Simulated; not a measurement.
PtS

Input

```
crystal:
  lattice:
    - [3.49446173, 0.0, 0.0]
    - [0.0, 3.49446173, 0.0]
    - [0.0, 0.0, 6.11629389]
  atoms:
    - { symbol: Pt, position: [0.0, 0.5, 0.0] }
    - { symbol: Pt, position: [0.5, 0.0, 0.5] }
    - { symbol: S, position: [0.0, 0.0, 0.25] }
    - { symbol: S, position: [0.0, 0.0, 0.75] }
hamiltonian:
  xc: pbe
  pseudopotentials: { kind: paw }
kpoints:
  mp_grid: { grid: [8, 8, 5] }
  band_path:
    path:
      - [[0.0, 0.0, 0.0], [0.0, 0.5, 0.0], [0.5, 0.5, 0.0], [0.0, 0.0, 0.0], [0.0, 0.0, 0.5], [0.0, 0.5, 0.5], [0.5, 0.5, 0.5], [0.0, 0.0, 0.5]]
      - [[0.0, 0.5, 0.0], [0.0, 0.5, 0.5]]
      - [[0.5, 0.5, 0.0], [0.5, 0.5, 0.5]]
    npoints: 14
scf:
  occupations: { method: gaussian, width: 0.05 }
  n_extra_bands: 10
output:
  forces: true
  stress: true
  eigenvalues: true
  fatbands: false
  write_density: true
  write_potential: true
  elf: true
  volumetric_format: npy
```

Launched as:

```sh
dft run input.yaml --threads 2 --pin off --max-ram 5632MiB --backend cpu --events-out ev --progress --plain --runs-dir out
```

Below, planes, directions and counts refer to the conventional cell (a = 3.49 Å, b = 3.49 Å, c = 6.12 Å, α = 90.00°, β = 90.00°, γ = 90.00°).

Space group P4₂/mmc; a structure from a database of computed crystals, not necessarily the ambient phase; computed pressure about 3 GPa in this cell.

Level of theory: Kohn-Sham DFT of a periodic cell, PBE, built-in PAW.

Core electrons are frozen (PAW), and the valence fields are smoothed inside the atomic spheres.

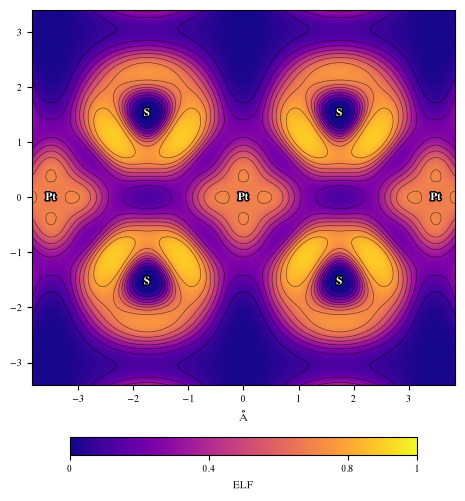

Figure 1. ELF on the (100) plane of the conventional cell.

Interpret the plot.

Answer. The plane passes through Pt and S nuclei.
Pt–S (2.32 Å): the ELF peaks at about 0.90 in the valence shell of S, 0.8 Å from its nucleus, and is about 0.45 at the midpoint.
The features right at Pt lie inside the PAW spheres, where the map follows smoothed inner orbitals and isn't to be read closely.

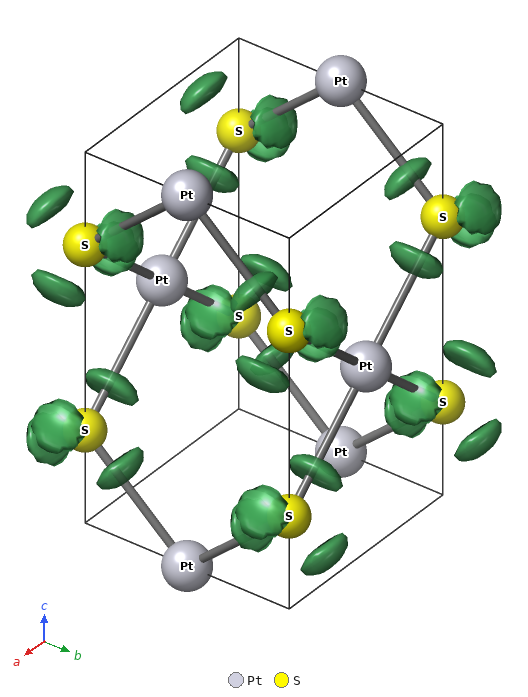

Figure 2. Isosurface of the electron localisation function at 0.85 (green), seen at an oblique angle. Only the valence region is drawn (cores and ρ < 0.01 e/Å³ removed). Sticks mark near contacts.

Describe the localisation domains.

Answer. The surface consists of eight lobes of the valence shell of S pointing towards Pt (polar bonds), counted in one cell of 4 atoms. Regions shared between cells count once.

Does the calculation make it a metal, or give it a gap?

Answer. It is gapped, with a Kohn–Sham gap of 0.46 eV on the k-point mesh (the band edges may lie off the mesh, which would make the gap smaller).
